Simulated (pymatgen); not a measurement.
# HgH₂SO₅ seen with X-rays and with neutrons

HgH₂SO₅, orthorhombic, space group Pna2₁ (No. 33), with a = 8.053 Å, b = 9.135 Å and c = 5.553 Å (computed by DFT). Both patterns were computed from this one structure by kinematic theory, for Cu Kα radiation (1.5418 Å) and neutrons of 1.494 Å (nuclear scattering alone). The axis Q = 4π sin θ/λ doesn’t depend on the wavelength, so lines of the same planes stand at the same place.

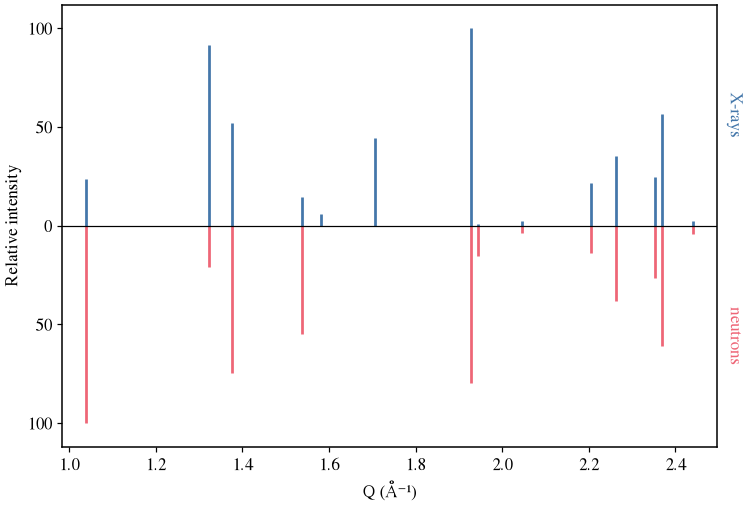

In the range that both cover, (201) (d = 3.260 Å) is the strongest line with X-rays and (110) (d = 6.041 Å) with neutrons. (110) goes from 24 % with X-rays to 100 % with neutrons. (011) goes from 92 % with X-rays to 21 % with neutrons. X-rays scatter from electrons, so Hg with 80 of them outweighs H with 1, and the atoms' scattering falls off towards high Q. Neutrons scatter from nuclei, without such a fall-off, and with scattering lengths that have nothing to do with the number of electrons: 12.7 fm for Hg, 2.8 fm for S, 5.8 fm for O and −3.7 fm for H. The negative sign of H means a phase opposite to that of the other nuclei. Both patterns are scaled to their strongest line in the range shown; lines under about 2 % are missing. Whether HgH₂SO₅ takes this structure at room conditions isn't tested here.

Run times and hardware (pymatgen, HgH2SO5), all on 1 thread of Arm Neoverse V2, shared host:

| run | wall time |
| --- | --- |
| X-ray powder pattern | 1.2 s |
| neutron powder pattern | 1.2 s |
